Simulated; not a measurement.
# Run report: HgPt, single-point calculation

- system: HgPt (P4/mmm, 2 atoms in the cell)
- method: DFT PBE, spin-orbit coupling, plane waves, PAW; levels and slopes on a dense k mesh at the converged density

The structure derives from an entry of the Crystallography Open Database. Figures and captions count atoms from 1; the log counts them from 0 in places.

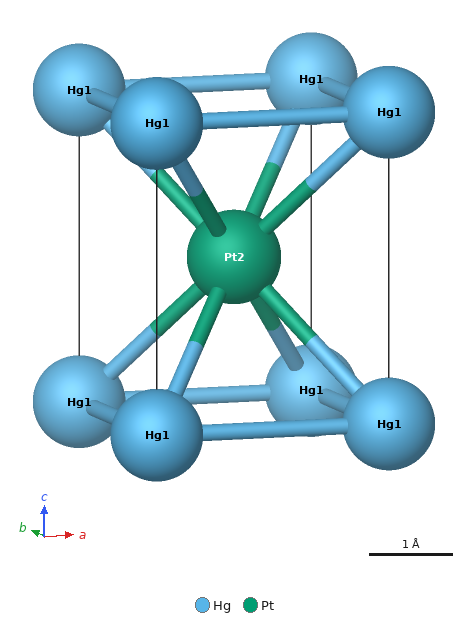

Figure 1. The structure as given in the input (ball-and-stick view of the cell of the calculation, seen slightly off an axis; atoms are numbered from 1 in the order of the input).

Input file
```yaml
crystal:
  lattice:
    - [2.971, 0.0, 0.0]
    - [0.0, 2.971, 0.0]
    - [0.0, 0.0, 3.825]
  atoms:
    - { symbol: Hg, position: [0.0, 0.0, 0.0] }
    - { symbol: Pt, position: [0.5, 0.5, 0.5] }
basis:
  ecutwfc: 420
kpoints:
  mp_grid: { grid: [14, 14, 10] }
hamiltonian:
  xc: pbe
  pseudopotentials: { kind: paw_fr }
scf:
  occupations: { method: gaussian, width: 0.05 }
output:
  forces: true
  eigenvalues: true
  eigenstates:
    nscf_kmesh: { grid: [22, 22, 16] }
    top_band: c12
    de_dk: true
    localisation: true
  stress: true
checkpoint:
  write: ck
  compress: false
  write_wavefunctions: false
  write_every: 100000
magnetization:
  noncollinear: true
  spin_orbit: true
```

Run on 1 thread of Arm Neoverse V1, 112 GiB of memory available, shared host.

Launched with:
```bash
dft run input.yaml --threads 1 --pin off --max-ram 3072MiB --backend cpu --events-out ev --progress --plain --runs-dir out
```

The program's output
```
Engine: dft, aarch64-unknown-linux-gnu
Pseudopotentials: kind: paw_fr
Pseudopotential: Hg, paw_fr, valence charge 20, recommended cutoff 420 eV (normal), Hg.paw#standard-fr
Pseudopotential: Pt, paw_fr, valence charge 18, recommended cutoff 420 eV (normal), Pt.paw#standard-fr
Functional definition: PBE
  parameter kappa = 0.804
  parameter beta = 0.06672455060314922
  exchange = pbe_x(kappa = kappa, mu = beta*pi^2/3)
  correlation = pbe_c(beta = beta)
non-collinear run that drives no moment, with spin-orbit: no starting moment large enough to seed its density (crystal.atoms[].spin), no starting occupations that ask for one, no magnetisation constraint and no magnetic field, so the semilocal B_xc is pinned to zero
Crystal: 2 atoms, lattice volume = 33.763 Å³
Basis set: ecut = 420 eV, 633 PW (Γ), exchange–correlation on 40×40×54 points (8 copies of the dense FFT grid, shifted against one another)
Bands: 46, of which v1, the nominal top of the filled ones, is band 38 counted from 1 (37 counted from 0)
Symmetry: 16 space group operations + 16 with time reversal
Magnetic group: BNS 123.340 (UNI 1000), of the structure as read, at distance tolerance 3.2e-5 Å
k-points: 216 of 1960
Projection manifold: j_resolved (fully-relativistic pseudo-atomic orbitals)
Non-local potential: Hg, projectors of the file, l = 0: 3, l = 1: 4, l = 2: 4, l = 3: 2
Non-local potential: Pt, projectors of the file, l = 0: 3, l = 1: 4, l = 2: 4, l = 3: 2
PAW form: soft (Blöchl's): semilocal exchange-correlation on the pseudo side does not see the compensation charge
PAW one-centre angular grid: Hg, 590 points (default); XC on 64 Gauss nodes
PAW one-centre angular grid: Pt, 590 points (default); XC on 64 Gauss nodes
Initial density: superposition of atomic densities (chi_scale 0.1, normalization cell, long waves kept (reshape's long-wave potential 0.00 eV rms))
Initial wavefunctions: pseudopotential atomic-orbital guess
Functional: x = pbe(κ = 0.804, μ = 0.2195149727645171), c = pbe(β = 0.06672455060314922)
SCF iter   1: F=—  HF=-26411.997043 eV  |F-HF|=—  |Δ(HF+E_count)|=         —  Δρ=6.90e-2  dr2=1.82e0  dr2_m=0.00e0 (ungated)  ethr=3.10e-3  |M|=0.00e0 ∫|m|=0.00e0 μB  |m|>n=0.0e0 m-floor=0.0e0 τ_xc=0.0e0  β_m=0.30  ⟨swp⟩=7.1  Hψ=21296  notcnv=0  defer=66
preconditioner: auto → Kerker (q_TF=auto, 2.783 Å⁻¹)  [metal: Δε(μ)=0.044 eV  Ē_g=11.288 eV  σ=0.050 eV  W_gap=0.47  n_scr=14 (ndim 8)  ℏωp=30.0 eV  f_vac=0.000  D(μ)=0.97/eV (n_scr^D=6)]
spin=Noncollinear: Kerker preconditioning applied to the charge; magnetization (m_x, m_y, m_z) channels mix plain (no charge-response kernel on spin).
SCF iter   2: F=—  HF=-26411.706749 eV  |F-HF|=—  |Δ(HF+E_count)|=   2.90e-1  Δρ=4.22e-2  dr2=6.37e-1  dr2_m=0.00e0 (ungated)  ethr=3.10e-3  |M|=0.00e0 ∫|m|=0.00e0 μB  |m|>n=0.0e0 m-floor=0.0e0 τ_xc=0.0e0  β_m=0.52  ⟨swp⟩=2.0  Hψ=6371  notcnv=0  defer=594
SCF iter   3: F=—  HF=-26411.570401 eV  |F-HF|=—  |Δ(HF+E_count)|=   1.36e-1  Δρ=1.04e-2  dr2=3.36e-2  dr2_m=0.00e0 (ungated)  ethr=1.68e-3  |M|=0.00e0 ∫|m|=0.00e0 μB  |m|>n=0.0e0 m-floor=0.0e0 τ_xc=0.0e0  β_m=0.76  ⟨swp⟩=2.0  Hψ=6341  notcnv=0  defer=614
SCF iter   4: F=—  HF=-26411.570204 eV  |F-HF|=—  |Δ(HF+E_count)|=   1.97e-4  Δρ=3.11e-3  dr2=3.25e-3  dr2_m=0.00e0 (ungated)  ethr=8.84e-5  |M|=0.00e0 ∫|m|=0.00e0 μB  |m|>n=0.0e0 m-floor=0.0e0 τ_xc=0.0e0  β_m=0.88  ⟨swp⟩=2.8  Hψ=9245  notcnv=0  defer=602
SCF iter   5: F=—  HF=-26411.569721 eV  |F-HF|=—  |Δ(HF+E_count)|=   4.83e-4  Δρ=7.55e-4  dr2=1.70e-4  dr2_m=0.00e0 (ungated)  ethr=8.55e-6  |M|=0.00e0 ∫|m|=0.00e0 μB  |m|>n=0.0e0 m-floor=0.0e0 τ_xc=0.0e0  β_m=0.94  ⟨swp⟩=2.0  Hψ=6812  notcnv=0  defer=602
SCF iter   6: F=—  HF=-26411.569705 eV  |F-HF|=—  |Δ(HF+E_count)|=   1.65e-5  Δρ=2.34e-4  dr2=2.71e-5  dr2_m=0.00e0 (ungated)  ethr=4.47e-7  |M|=0.00e0 ∫|m|=0.00e0 μB  |m|>n=0.0e0 m-floor=0.0e0 τ_xc=0.0e0  β_m=0.97  ⟨swp⟩=2.0  Hψ=7333  notcnv=0  defer=602
SCF iter   7: F=—  HF=-26411.569703 eV  |F-HF|=—  |Δ(HF+E_count)|=   1.41e-6  Δρ=5.56e-5  dr2=1.78e-6  dr2_m=0.00e0 (ungated)  ethr=7.13e-8  |M|=0.00e0 ∫|m|=0.00e0 μB  |m|>n=0.0e0 m-floor=0.0e0 τ_xc=0.0e0  β_m=0.98  ⟨swp⟩=2.2  Hψ=5797  notcnv=0  defer=602
SCF iter   8: F=—  HF=-26411.569701 eV  |F-HF|=—  |Δ(HF+E_count)|=   2.35e-6  Δρ=1.38e-5  dr2=8.39e-8  dr2_m=0.00e0 (ungated)  ethr=4.69e-9  |M|=0.00e0 ∫|m|=0.00e0 μB  |m|>n=0.0e0 m-floor=0.0e0 τ_xc=0.0e0  β_m=0.99  ⟨swp⟩=2.2  Hψ=6444  notcnv=0  defer=602
SCF iter   9: F=—  HF=-26411.569701 eV  |F-HF|=—  |Δ(HF+E_count)|=   5.84e-9  Δρ=4.03e-6  dr2=5.36e-9  dr2_m=0.00e0 (ungated)  ethr=2.21e-10  |M|=0.00e0 ∫|m|=0.00e0 μB  |m|>n=0.0e0 m-floor=0.0e0 τ_xc=0.0e0  β_m=1.00  ⟨swp⟩=2.3  Hψ=6858  notcnv=0  defer=602
SCF iter  10: F=—  HF=-26411.569701 eV  |F-HF|=—  |Δ(HF+E_count)|=  1.89e-10  Δρ=1.06e-6  dr2=3.51e-10  dr2_m=0.00e0 (ungated)  ethr=1.41e-11  |M|=0.00e0 ∫|m|=0.00e0 μB  |m|>n=0.0e0 m-floor=0.0e0 τ_xc=0.0e0  β_m=1.00  ⟨swp⟩=2.1  Hψ=7151  notcnv=0  defer=602
SCF iter  11: F=—  HF=-26411.569701 eV  |F-HF|=—  |Δ(HF+E_count)|=  3.64e-12  Δρ=3.09e-7  dr2=3.17e-11  dr2_m=0.00e0 (ungated)  ethr=1.00e-12  |M|=0.00e0 ∫|m|=0.00e0 μB  |m|>n=0.0e0 m-floor=0.0e0 τ_xc=0.0e0  β_m=1.00  ⟨swp⟩=2.3  Hψ=7733  notcnv=0  defer=602
SCF iter  12: F=-26411.569701 eV  HF=-26411.569701 eV  |F-HF|=7.28e-12  |Δ(HF+E_count)|=  3.64e-12  Δρ=1.01e-7  dr2=4.40e-12  dr2_m=0.00e0 (ungated)  ethr=1.00e-12  |M|=0.00e0 ∫|m|=0.00e0 μB  |m|>n=0.0e0 m-floor=0.0e0 τ_xc=0.0e0  ⟨swp⟩=10.5  Hψ=22258  notcnv=0
SCF 1 converged in 12 iterations: F = -26411.569701 eV  dr2 = 4.40e-12
  greatest PAW one-centre occupation: 1.000 electrons in one spin orbital (limit 2), on the Hg atom at site 0 (counted from 0), in its partial waves of l = 0
```

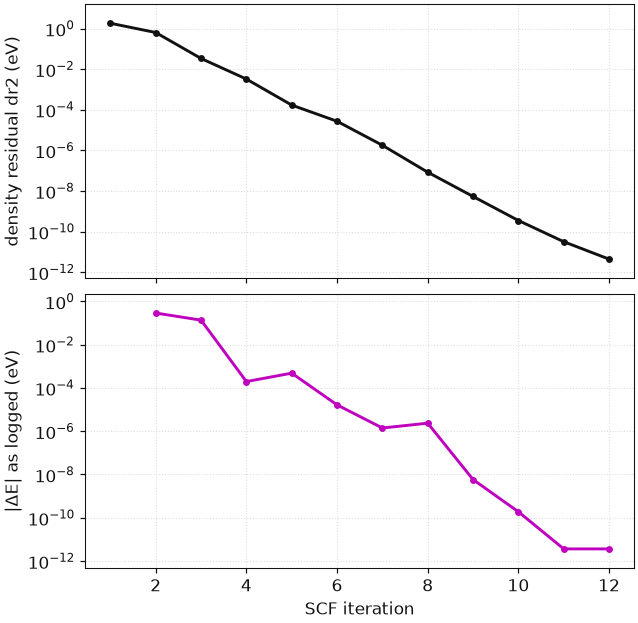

Figure 2. Convergence of the self-consistent field: density residual dr2 and size of the energy change against the SCF iteration. The residual falls at every step.

```
NSCF: frozen V_eff on 702 k-points
SCF converged after 12 iterations
Magnetization: |M| = 0.0000 μB,  M = (+0.0000, +0.0000, +0.0000) μB
Absolute magnetization: 0.0000 μB (∫|m|)
  site 0: m = (+0.0000, +0.0000, +0.0000) μB, |m| = 0.0000 μB  (R = 1.17 Å)
  site 1: m = (+0.0000, +0.0000, +0.0000) μB, |m| = 0.0000 μB  (R = 1.17 Å)
Free energy (F): -26411.569701 eV
Harris-Foulkes:  -26411.569701 eV  (|F-HF|=7.28e-12)
Internal energy: -26411.568728 eV  (E = F + TS)
E sigma→0 (E₀):  -26411.569215 eV
Entropy (-TS):   -0.000973 eV (-0.486 meV/atom)
Fermi energy:    21.540360 eV
--- Per-component energies (eV) ---
  E_band       = -435.160287
  E_kinetic    = 1244.662120
  E_local      = -3563.713427  (includes V_loc(G=0)·N_el)
  E_nonlocal   = 245.448814
  E_hartree    = 1460.932406
  E_xc         = -484.249849
  E_vxc        = -568.080313  (∫ρ·V_xc dr)
  E_paw        = -19453.757569  (= ΣΔE_a)
  E_vpaw       = -715.343304  (= ΣTr[D̂ρ^β])
  E_aug_tail   = 0.001073  (compensation charges beyond the density's cutoff)
  E_ewald      = -5860.892296
  E_smearing   = -0.000973  (= −TS)
  E_closure    = 0.000000  (closes the sum)
  Σ components = -26411.569701   (vs F -26411.569701, Δ=0.00e0)
--- Forces (eV/Å), atoms counted from 1 ---
  atom   1  Hg    -0.00000000     0.00000000     0.00000000
  atom   2  Pt     0.00000000     0.00000000     0.00000000
  max |Σ_I F_I| component: 9.45e-29 eV/Å
--- Stress (GPa, compression-positive) ---
       10.658043       0.000000       0.000000
        0.000000      10.658043       0.000000
        0.000000       0.000000      11.414639
  P = ⅓ Tr σ = 10.9102 GPa (109.102 kbar)
--- Band table (eV; the first three rows and the last of 216) ---
  k-point 0: bands = ["-93.5583", "-93.5583", "-76.4010", "-76.4010", "-55.6338", "-55.6338", "-41.7524", "-41.7524", "-37.3616", "-37.3616", "-37.3556", "-37.3556", "-26.8244", "-26.8244", "-26.7571", "-26.7571", "10.7889", "10.7889", "12.3080", "12.3080", "12.4585", "12.4585", "14.2003", "14.2003", "14.5014", "14.5014", "15.4055", "15.4055", "17.3717", "17.3717", "18.3176", "18.3176", "19.9465", "19.9465", "20.1232", "20.1232", "20.9364", "20.9364", "22.6908", "22.6908", "28.2517", "28.2517", "29.0230", "29.0230", "30.4131", "30.4131"]
  k-point 1: bands = ["-93.5583", "-93.5583", "-76.4010", "-76.4010", "-55.6338", "-55.6338", "-41.7524", "-41.7524", "-37.3617", "-37.3617", "-37.3556", "-37.3556", "-26.8252", "-26.8252", "-26.7572", "-26.7572", "10.9146", "10.9146", "12.3258", "12.3258", "12.5041", "12.5041", "14.2274", "14.2274", "14.5257", "14.5257", "15.4203", "15.4203", "17.3176", "17.3176", "18.2336", "18.2336", "19.7912", "19.7912", "20.0628", "20.0628", "20.8625", "20.8625", "22.0166", "22.0166", "28.7016", "28.7016", "29.8214", "29.8214", "30.7144", "30.7144"]
  k-point 2: bands = ["-93.5583", "-93.5583", "-76.4010", "-76.4010", "-55.6338", "-55.6338", "-41.7526", "-41.7526", "-37.3619", "-37.3619", "-37.3555", "-37.3555", "-26.8272", "-26.8272", "-26.7573", "-26.7573", "11.2738", "11.2738", "12.3734", "12.3734", "12.6401", "12.6401", "14.3017", "14.3017", "14.5931", "14.5931", "15.4608", "15.4608", "17.1730", "17.1730", "17.9377", "17.9377", "19.3347", "19.3347", "19.8836", "19.8836", "20.7040", "20.7040", "20.8252", "20.8252", "29.6247", "29.6247", "31.5591", "31.5591", "31.8571", "31.8571"]
  k-point 215: bands = ["-93.5552", "-93.5552", "-76.3929", "-76.3929", "-55.6468", "-55.6468", "-41.7830", "-41.7830", "-37.4261", "-37.4261", "-37.3774", "-37.3774", "-26.9003", "-26.9003", "-26.8594", "-26.8594", "12.5805", "12.5805", "12.8685", "12.8685", "13.8685", "13.8685", "15.2943", "15.2943", "16.0314", "16.0314", "16.2762", "16.2762", "16.7177", "16.7177", "16.8352", "16.8352", "19.7426", "19.7426", "21.3549", "21.3549", "23.1944", "23.1944", "26.4271", "26.4271", "26.6646", "26.6646", "26.9296", "26.9296", "27.8719", "27.8719"]
--- Fermi surface from the table of eigenstates, both spin states counted (twice the sheets' area in a run without spin) ---
  How far the three rows differ hints at the mesh's error and does not bound it.
  reading                E - E_F (eV)   area (Å⁻²)  resistivity times mean free path along x, y, z (Ω·m²), under one mean free path over the surface
  by tetrahedra               -0.0435       24.916  1.5633e-15  1.5633e-15  8.5788e-16
  by the states' slopes       -0.0586       24.730  1.5587e-15  1.5587e-15  8.7434e-16
  on every second point       -0.0148       24.375  1.5833e-15  1.5833e-15  8.8591e-16
```

Summary

| quantity | value |
| --- | --- |
| outcome | converged |
| space group (tolerance 0.01 Å) | P4/mmm (123) |
| electrons treated | 38 |
| free energy | −26411.5697 eV |
| Fermi energy | 21.540 eV |
| net moment of the cell | 0.00 μB |
| integrated absolute moment | 0.00 μB |
| pressure | 10.91 GPa |
| largest force (length of the vector) | under 0.001 eV/Å |
| wall time | 6.2 min |
| peak memory | 1.2 GiB |

Notes

The cell is under a pressure of 10.9 GPa at this level, so it is not at its equilibrium volume.
